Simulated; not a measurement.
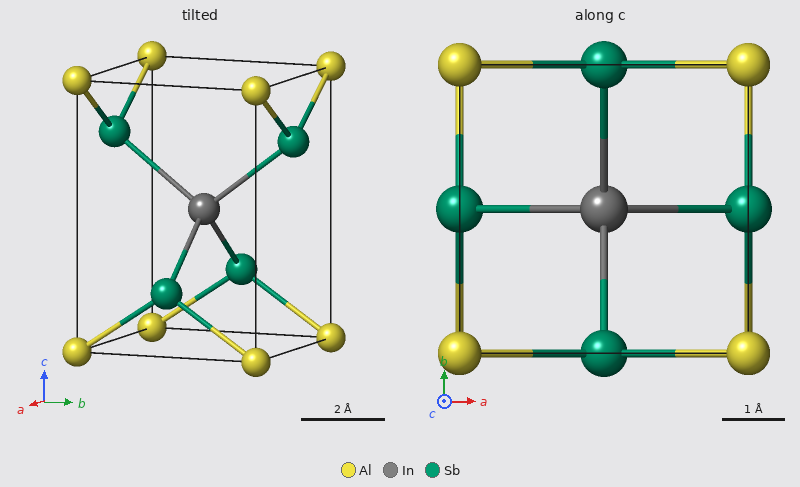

The figure gives a ball-and-stick picture of the atoms, viewed slightly off an axis and along the c axis. The lines enclose the simulation cell; boundary atoms appear with their images.

Input deck:
```yaml
crystal:
  lattice:
    - [4.6777665214, 0.0, 0.0]
    - [0.0, 4.6777665214, 0.0]
    - [0.0, 0.0, 6.6123516486]
  atoms:
    - { symbol: Al, position: [0.0, 0.0, 0.0] }
    - { symbol: In, position: [0.5, 0.5, 0.5] }
    - { symbol: Sb, position: [0.0, 0.5, 0.2330317749] }
    - { symbol: Sb, position: [0.5, 0.0, 0.7669682251] }
basis:
  ecutwfc: 500
kpoints:
  mp_grid: { grid: [6, 6, 4] }
hamiltonian:
  xc: r2scan
scf:
  occupations: { method: gaussian, width: 0.05 }
output:
  forces: true
  stress: true
  eigenvalues: true
```
Run as:
```sh
dft run input.yaml --threads 2 --pin off --max-ram 5120MiB --backend cpu --events-out ev --progress --plain --runs-dir out
```

Computed with DFT r2SCAN, scalar-relativistic, plane waves, PAW. Settings: plane-wave cutoff 500 eV, k-points on a 6×6×4 grid, Gaussian smearing of 0.05 eV, no spin polarisation.

> What is the band gap, if any?

A semiconductor at this level, with a gap of 0.15 eV on the k-mesh (the true edges may lie between mesh points, so the gap can be somewhat smaller).

> Give the pressure and its sign.

The computed pressure is -4.4 GPa (stretched: it would shrink).

It goes back to a structure listed in the Materials Project. The cell was then strained or its atoms displaced on purpose. It went into a calculation with the program.

At this level of theory the run's own cell isn't at rest (stretched, at -4 GPa), so its distances can differ from those at equilibrium, the more so the softer the solid.

Cost: the r2SCAN single point behind this (4 atoms in its input) took 14 s of wall time on 2 threads of Arm Neoverse V1, with a peak memory of 0.65 GiB. The host was shared, and the program was a development build.
